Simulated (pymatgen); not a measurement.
# X-ray and neutron powder patterns of Sb₂O₃

Senarmontite (Sb₂O₃) (space group Fd3̄m, No. 227), with a = 11.140 Å. Both patterns were computed from this one structure by kinematic theory, for Cu Kα radiation (1.5418 Å) and neutrons of 1.622 Å (nuclear scattering alone). The axis d doesn’t depend on the wavelength, so lines of the same planes stand at the same place.

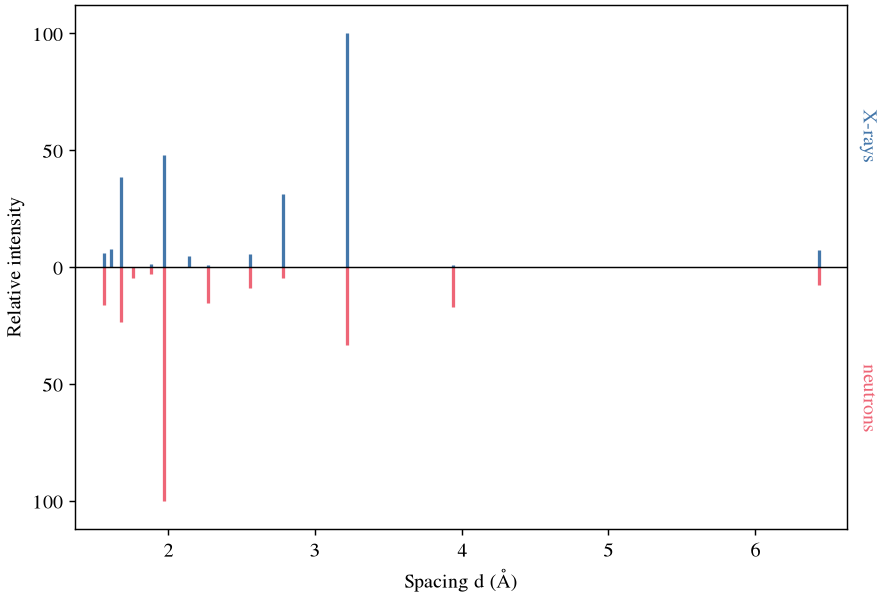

In the range that both cover, (222) (d = 3.216 Å) is the strongest line with X-rays and (440) (d = 1.969 Å) with neutrons. (440) goes from 48 % with X-rays to 100 % with neutrons. (222) goes from 100 % with X-rays to 33 % with neutrons. X-rays scatter from electrons, so Sb with 51 of them outweighs O with 8, and the atoms' scattering falls off towards small d. Neutrons scatter from nuclei, without such a fall-off, and with scattering lengths that have nothing to do with the number of electrons: 5.6 fm for Sb and 5.8 fm for O. The X-ray pattern was computed with the atoms at rest, the neutron pattern with B factors of 1.0 to 2.0 Å². Both patterns are scaled to their strongest line in the range shown; lines under about 1 % are missing.

Measured cost of the runs behind these results (pymatgen, Sb2O3), all on 1 thread of Arm Neoverse V1, shared host:

| run | wall time |
| --- | --- |
| X-ray powder pattern | 1.9 s |
| neutron powder pattern | 1.9 s |
